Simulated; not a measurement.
# The vacancy V_O in SrO (Fm-3m) at charge −1, part 2 of 2

One charge state (−1) of a vacancy in SrO (Fm-3m), run in a cell of 54 host atoms with 1 O taken out.

Plane-wave PAW DFT, r2SCAN; relaxation and single points of a defect supercell at fixed charge in a uniform background.

So far: The starting structure; Relaxation, r2SCAN.

## 2. Relaxation, r2SCAN (continued)

Level of this step: plane-wave PAW DFT, r2SCAN; relaxation of all atoms of a defect supercell at fixed charge in a uniform background; PAW set soft_1.

The steps of the relaxation:

```csv
step,energy less that of the first step (eV),largest force component (eV/Å)
1,0.0000,1.0071
2,-0.2322,0.9055
3,-0.5629,0.0893
4,-0.5590,0.0811
5,-0.5673,0.0142
```

Relaxation step 4 was tried and not accepted.

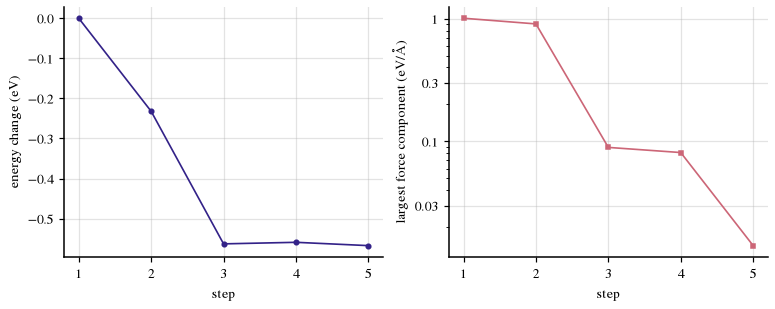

Energy and largest force along the relaxation.

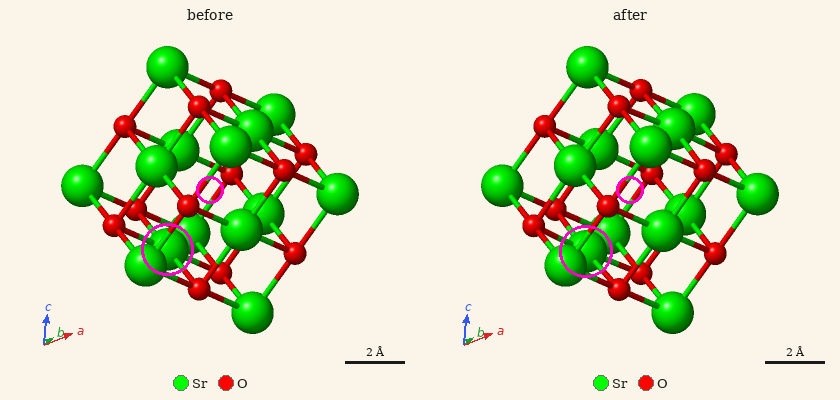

Before and after: the atoms that start within 5 Å of the centre. Sr31, which moves most, is ringed if it is among them. A ring with no atom in it marks the empty centre.

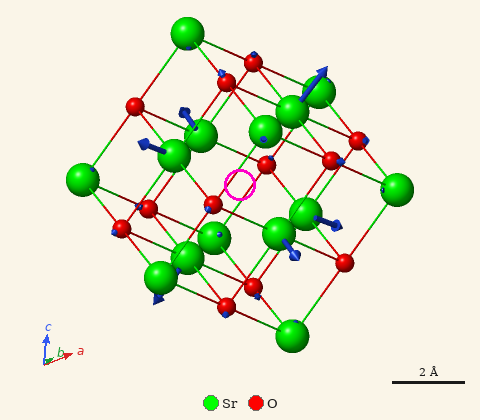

Displacements in the relaxation from the typed sites near the centre, exaggerated, the mean shift taken out; the longest in the cell stands for 0.09 Å. A ring marks the centre wherever it is empty.

The atoms that moved most (Å, from the sites as typed, ahead of the random displacement, the mean shift of all atoms taken out):

```
atom      dx      dy      dz  length
Sr31   0.002  -0.085   0.001   0.085
Sr45  -0.001   0.084   0.003   0.084
Sr33   0.076   0.001   0.004   0.076
Sr49   0.006   0.001   0.075   0.075
Sr43  -0.074   0.001  -0.006   0.074
Sr27  -0.005  -0.001  -0.073   0.073
 O10  -0.014   0.009   0.005   0.017
 O48   0.005   0.008  -0.014   0.017
```

The largest force component ends at 0.0142 eV/Å, within the tolerance of 0.02 eV/Å. The energy fell by 0.57 eV, counted from the randomly displaced start.

The atoms nearest to the centre after the run:

```csv
atom,distance (Å)
Sr49,2.649
Sr33,2.655
Sr43,2.655
Sr27,2.659
Sr31,2.663
Sr45,2.667
O14,3.649
O40,3.649
O38,3.654
O36,3.657
O16,3.658
O22,3.659
O50,3.659
O53,3.662
O34,3.662
O46,3.665
```

## 3. Single point

Defect states can disperse in a cell of this size, so the energy is taken again at a 2×2×2 shifted mesh, on the relaxed structure. This run also reports how far each state near the gap is spread, and the spin density at the nuclei.

The sampling is now a 2×2×2 shifted mesh.

File qm1_M1.point/input.yaml:

```yaml
crystal:
  checkpoint: "../qm1_M1.relax.run"
  host: checkpoint
total_charge: -1
basis:
  ecutwfc: 500
  xc_grid: 2
hamiltonian:
  xc: r2scan
  pseudopotentials: { kind: paw, paw: { folder: soft_1 } }
kpoints:
  mp_grid: { grid: [2, 2, 2], shift: [0.5, 0.5, 0.5] }
magnetization:
  spin_polarized: true
  initial_magnetization: 1
  spin_locking: { lock_magnetization: hard }
scf:
  occupations: { method: fermi_dirac, width: 0.01 }
  max_iter: 60
output:
  forces: true
  eigenvalues: true
  charged_corrections:
    epsilon: 3.86
    static_epsilon: 21.43
    defect_position: [0.666667, 0.666667, 0.333333]
  eigenstates: { localisation: true }
  populations: true
  efg: {}
  band_densities: [{ bands: [v1, v1] }, { bands: [c1, c1] }]
  write_density: true
  write_potential: true
  volumetric_format: npy
checkpoint:
  read: "../qm1_M1.relax.run"
  write: "../qm1_M1.point.run"
  compress: false
  write_wavefunctions: false
  write_every: 100000
```

Run with:

```bash
> dft run input.yaml --threads 8 --pin off --max-ram 15073MiB --backend cpu --events-out ev --progress --plain --runs-dir out
```

Numbers of over 12 decimals in the logs are rounded to 6 here.

Log:

```text
[...]
crystal.checkpoint: the structure is that of <dir>, a `relax` run, at its step 5: its result, under r2scan at a charge of -1 e; 53 atoms read, 0 with a starting moment; crystal.structure_sha256 for this input is
Sr: output.efg is read without spin–orbit coupling, which moves field gradients at and beside such atoms by some per cent and up to a factor of two; PAW files take it under magnetization.noncollinear and magnetization.spin_orbit
[...]
Crystal: 53 atoms, lattice volume = 927.516 Å³
Basis set: ecut = 500 eV, 23505 PW (Γ), exchange–correlation on 160×160×160 points (8 copies of the dense FFT grid, shifted against one another)
Bands: 267, of which v1, the nominal top of the filled ones, is band 214 counted from 1 (213 counted from 0)
Symmetry: 1 space group operations
[...]
k-points: 4 of 8 (time reversal used)
[...]
Stability of the state it starts from, as read at its close in the collinear treatment: not read, because the mixer in use, unlike msr1, does not test its closes by its own steps (another_mixer); its run was given moments
Starting moments: Σ|m| = 1 μB on 53 of 53 sites; this step starts from the density that it was given
[...]
SCF iter  10: F=-110846.565279 eV  HF=-110846.565279 eV  |F-HF|=5.62e-9  |Δ(HF+E_count)|=   4.20e-8  Δρ=1.21e-6 (↑1.15e-6 ↓1.21e-6)  dr2=4.34e-8  dr2_τ=4.20e-10  dr2_m=3.72e-10  M=1.000 μB ∫|m|=1.152 μB  ethr=2.17e-11  ⟨swp⟩=11.0  Hψ=13893  notcnv=0
SCF 1 converged in 10 iterations: F = -110846.565279 eV  dr2 = 4.34e-8
[...]
this state was not tested for a lower state beside it, because the mixer in use, unlike msr1, does not test its closes by its own steps (another_mixer; see scf.mixing.algorithm and scf.lower_state_search)
SCF converged after 10 iterations
Magnetization: 1.0000 μB (214.0000 up, 213.0000 down)
Absolute magnetization: 1.1455 μB (∫|ρ↑−ρ↓|, with the PAW one-centre terms)
[...]
Per-site moments (μB) at R_I (Å): [(0.00973634, 1.058497), (-0.00124091, 1.036287), (0.00969199, 1.059033), [... 50 left out ...]
Free energy (F): -110846.565279 eV
[...]
Internal energy: -110846.562215 eV  (E = F + TS)
E sigma→0 (E₀):  -110846.563747 eV
Entropy (-TS):   -0.003064 eV (-0.058 meV/atom)
Fermi energy:    11.533265 (↑ 11.634671, ↓ 11.058100) eV
[...]
--- Forces (eV/Å), atoms counted from 1 ---
  atom   1  Sr     0.03118392    -0.02234383    -0.00519670
  atom   2  O      0.00666404     0.02801240     0.04155195
  [... 11 atoms left out ...]
  atom  14  O     -0.04686599     0.00411031     0.05435448
  [... 12 atoms left out ...]
  atom  27  Sr     0.04004777     0.00358176     0.05491048
  [... 3 atoms left out ...]
  atom  31  Sr    -0.01502768     0.14436260    -0.01313859
  [... 1 atom left out ...]
  atom  33  Sr    -0.07801821     0.00003484    -0.02991206
  [... 2 atoms left out ...]
  atom  36  O      0.05317859    -0.01677763    -0.04454560
  [... 1 atom left out ...]
  atom  38  O      0.04490557    -0.02770703     0.00256028
  [... 1 atom left out ...]
  atom  40  O      0.04647878    -0.04143609     0.05737382
  [... 2 atoms left out ...]
  atom  43  Sr     0.06067911    -0.01755434     0.05352448
  [... 1 atom left out ...]
  atom  45  Sr     0.00925701    -0.11999511    -0.01795167
  [... 3 atoms left out ...]
  atom  49  Sr    -0.04519400    -0.00103587    -0.07552193
  [... 4 atoms left out ...]
  max |Σ_I F_I| component: 1.98e-3 eV/Å
--- PAW observables at the nuclei: V_zz in 10²¹ V/m², potentials from the cell's mean, atoms counted from 1 ---
  [... 26 lines on atoms farther from the defect left out ...]
  atom  14  O  V_zz =    +0.133675   η = 0.1653   by run symmetry: allowed
            electrostatic potential = -625.840578 V   contact ρ = 2155.834582 e/Å³   contact ρ_s (e/Å³): all electrons -0.008088, valence -0.013079
  [... 24 lines on atoms farther from the defect left out ...]
  atom  27  Sr V_zz =    +0.913641   η = 0.2443   by run symmetry: allowed
[...]
atom  31  Sr V_zz =    +0.782817   η = 0.1429   by run symmetry: allowed
[...]
atom  33  Sr V_zz =    +0.959370   η = 0.2022   by run symmetry: allowed
[...]
atom  36  O  V_zz =    +0.136619   η = 0.1574   by run symmetry: allowed
[...]
atom  38  O  V_zz =    +0.135796   η = 0.9753   by run symmetry: allowed
[...]
atom  40  O  V_zz =    -0.147578   η = 0.3271   by run symmetry: allowed
[...]
atom  43  Sr V_zz =    +0.910868   η = 0.1960   by run symmetry: allowed
[...]
atom  45  Sr V_zz =    +0.690955   η = 0.1216   by run symmetry: allowed
[...]
atom  49  Sr V_zz =    +0.976159   η = 0.2231   by run symmetry: allowed
[...]
--- Charged-cell corrections in eV (Makov–Payne, q = -1.000 e, ε = 3.860 of the electrons, 21.430 with the ions) ---
[...]
E_corr1          = +0.552417  (monopole, q²α_M/2εL)
  F Makov-Payne    = n/a  (the rows are of the electrons' constant alone; dft place-levels tells what screens the charge)
[...]
--- Band table (eV; the first three rows and the last of 8) ---
[...]
[... further k-points left out ...]
--- Löwdin populations: 53 sites ---
  site symbol       q [e]    m [muB]
     0     Sr      8.3337     0.0010
     1      O      7.3798    -0.0023
  [... 11 atoms left out ...]
    13      O      7.3842    -0.0020
  [... 12 atoms left out ...]
    26     Sr      8.4868     0.0016
  [... 3 atoms left out ...]
    30     Sr      8.4842     0.0010
  [... 1 atom left out ...]
    32     Sr      8.4852     0.0010
  [... 2 atoms left out ...]
    35      O      7.3846    -0.0020
  [... 1 atom left out ...]
    37      O      7.3845    -0.0021
  [... 1 atom left out ...]
    39      O      7.3847    -0.0022
  [... 2 atoms left out ...]
    42     Sr      8.4867     0.0017
  [... 1 atom left out ...]
    44     Sr      8.4857     0.0019
  [... 3 atoms left out ...]
    48     Sr      8.4854     0.0011
  [... 4 atoms left out ...]
  spilling = 0.021393 (of n_electrons = 427.000000)
--- Band densities, each state counted as filled ---
  window                                       electrons  max residual (eV)  cut levels
  bands: [v1, v1]                    1.000000 + 1.000000             4.2e-4           0
  bands: [c1, c1]                    1.000000 + 1.000000             4.4e-4           0
```

Wall time 2.6 min (8 threads of Intel Xeon Platinum 8375C at 2.90GHz (Ice Lake), shared host); peak memory 10 GiB.

The column dr2 measures how far the density is from self-consistency, as an energy; F and HF (Harris–Foulkes) agree once it is small.

Under r2SCAN at a 2×2×2 shifted mesh the largest force component on this structure is 0.14 eV/Å, so it isn't at rest in these settings.

From eigenstates.tsv, first k-point; energies on the run's zero. The participation number counts the atoms that a state is spread over, of 53; bands count from 0.

```
spin  band  energy (eV)  occupation  participation  largest share on  share
down   207        7.215        1.00           22.9               O44   0.07
down   208        7.217        1.00           23.0               O26   0.07
down   209        7.225        1.00           20.7                O4   0.07
down   210        7.299        1.00           23.1               O42   0.06
down   211        7.300        1.00           22.4               O26   0.07
down   212       10.596        1.00            9.1              Sr27   0.14
down   213       11.675        0.00           48.3              Sr45   0.03
down   214       11.690        0.00           48.5              Sr21   0.03
down   215       11.714        0.00           47.9               Sr5   0.03
down   216       12.164        0.00           47.4               Sr5   0.03
down   217       12.174        0.00           47.5               Sr5   0.03
  up   208        7.217        1.00           23.0               O26   0.07
  up   209        7.226        1.00           20.7                O4   0.07
  up   210        7.301        1.00           23.1               O42   0.06
  up   211        7.302        1.00           22.4               O26   0.06
  up   212       10.582        1.00            9.2              Sr27   0.13
  up   213       11.624        0.74           48.3              Sr45   0.03
  up   214       11.647        0.23           48.5              Sr21   0.03
  up   215       11.672        0.02           47.9               Sr5   0.03
  up   216       12.114        0.00           47.4               Sr5   0.03
  up   217       12.130        0.00           47.5               Sr5   0.03
  up   218       12.168        0.00           46.6              Sr51   0.03
```

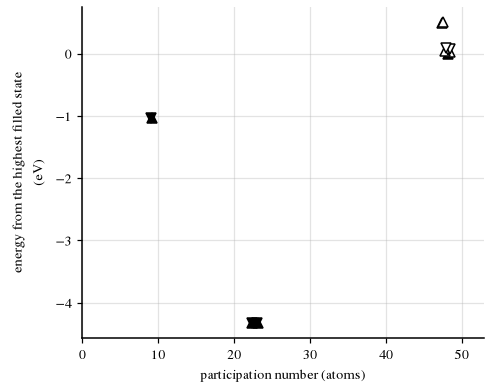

States next to the filling edge at the first k-point: energy against spread. Filled marks are occupied, open marks empty; triangles up and down are the spins.

Löwdin populations of the atoms near the centre, and their excess over far atoms of the same element, which can also hold differences between inequivalent host sites (the log counts sites from 0):

```
atom  distance from the centre (Å)  electrons  excess
Sr49                          2.65      8.485   0.151
Sr33                          2.66      8.485   0.151
Sr43                          2.66      8.487   0.153
Sr27                          2.66      8.487   0.153
Sr31                          2.66      8.484   0.150
Sr45                          2.67      8.486   0.152
 O14                          3.65      7.384   0.006
 O40                          3.65      7.385   0.007
```

The atoms' spheres hold 0.23 of the 1 μB, none over 0.02 μB.

Isotropic hyperfine couplings from the contact spin densities (Fermi contact term with core polarisation, no dipolar part), the largest:

```
atom  isotope  distance from the centre (Å)  contact spin density (e/Å³)  A (MHz)
 Sr9     87Sr                          5.77                      -0.0771      2.2
Sr47     87Sr                          5.77                      -0.0761      2.2
Sr35     87Sr                          5.76                      -0.0758      2.2
Sr13     87Sr                          5.77                      -0.0753      2.2
Sr37     87Sr                          5.76                      -0.0752      2.2
Sr21     87Sr                          5.76                      -0.0742      2.1
Sr17     87Sr                          5.76                      -0.0731      2.1
Sr19     87Sr                          4.46                      -0.0728      2.1
Sr11     87Sr                          5.77                      -0.0728      2.1
 Sr1     87Sr                          5.76                      -0.0724      2.1
```

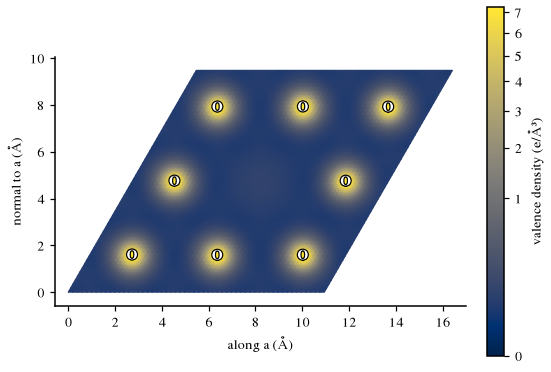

Valence density in the ac plane at fractional y = 0.667, through the centre, with atoms of O within 0.45 Å of it. It is the smooth field of the valence electrons, not physical close to the nuclei. The colour scale is stretched toward low values.

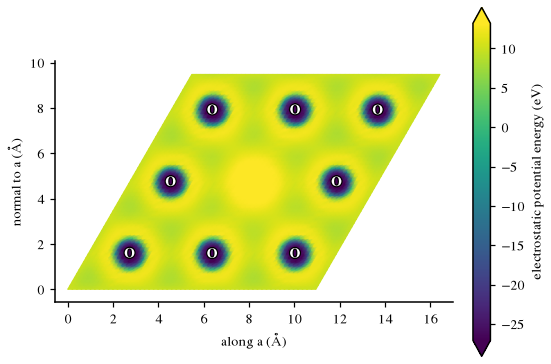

Electrostatic potential energy in the ac plane at fractional y = 0.667, through the centre, with atoms of O within 0.45 Å of it. With pseudopotentials it is smooth inside the atoms' cores, unlike the true potential.

From the caveats of place-levels on the r2SCAN run of this state at a 2×2×2 shifted mesh, each cut to its opening words:

- charge −1 (1 μB): it parts from the run at its places by a charge that spreads by about 4.3 Å along one vector (1.5 Å or more is wide), by its potential at epsilon 3.86, taken [...]
- charge −1 (1 μB): a band-filling correction moves a carrier to the host's band edge, which changes its energy by -0.299 eV
- charge −1 (1 μB): its alignment with the host at atomic sites is doubtful: the cell is too small to show whether the defect's potential has decayed: take a larger one
- charge −1 (1 μB): its moments are held at its close (magnetization.spin_locking), by a field of 0.096 eV a Bohr magneton, and its energy and levels are of the state that this [...]
- charge −1 (1 μB): flagged: stability check not made

## 4. Summary of results

```yaml
charge: −1
total_moment: 1.00 μB, locked in the input
energy_gained_in_the_first_finished_relaxation_of_this_state_as_set_up: 0.57 eV, from the randomly displaced start
largest_displacement_from_the_ideal_sites: 0.09 Å
atoms_nearest_to_the_centre: Sr 2.65, Sr 2.66, Sr 2.66, Sr 2.66, Sr 2.66, Sr 2.67 Å
states_at_the_filling_edge: filled in part
```

**Reading.** At charge −1 the cell relaxes by 0.57 eV from its start (a figure that depends in part on that start) in its first finished relaxation; after the last one (r2SCAN) atoms stand up to 0.09 Å from the ideal sites. place-levels (r2SCAN) holds charge −1 at 1 μB, and puts (0/−1) at 3.83 eV (with band filling) above the valence top, with a gap of 3.80 eV. The energy fell by 0.567 eV from the randomly displaced start; against the sites as typed, Sr31 ends farthest off, by 0.09 Å, once the mean shift is taken out. Against a neutral run at the same places, place-levels reads the difference in charge as wide (4.31 Å where it is widest against the cell, wide from 1.55 Å); the carrier so read can be that of either run. Under r2SCAN at a 2×2×2 shifted mesh, some levels at the filling edge are filled in part, under a smearing of 0.01 eV. Under r2SCAN at a 2×2×2 shifted mesh, the place-levels run that reads this state adds a band-filling term of -0.30 eV, which it does where it finds carriers beyond a band edge of the host. Under r2SCAN the spin or a carrier reads as spread out; as far as it is, those hyperfine couplings shrink as the cell grows and aren't those of a centre alone. Limits: r2SCAN makes the gap too small and tends to spread out bound carriers; force components of up to 0.14 eV/Å remain in a run at the final settings.

[Logs are printed without paths, hosts, clocks, repeated set-up lines and the standing remarks that a program may print on its own settings, such as how far it seeks lower states.]

[Hosts, paths, dates, database ids (printed as entryN), source tags and the programs' standing remarks are cut or masked in the printed files.]

[A defect's name tells the site on which it was built; relaxed atoms can leave that site.]

[For some hosts the program warned that the k-mesh of the response run may be too coarse for force constants and the static dielectric constant; such warnings are not shown here.]
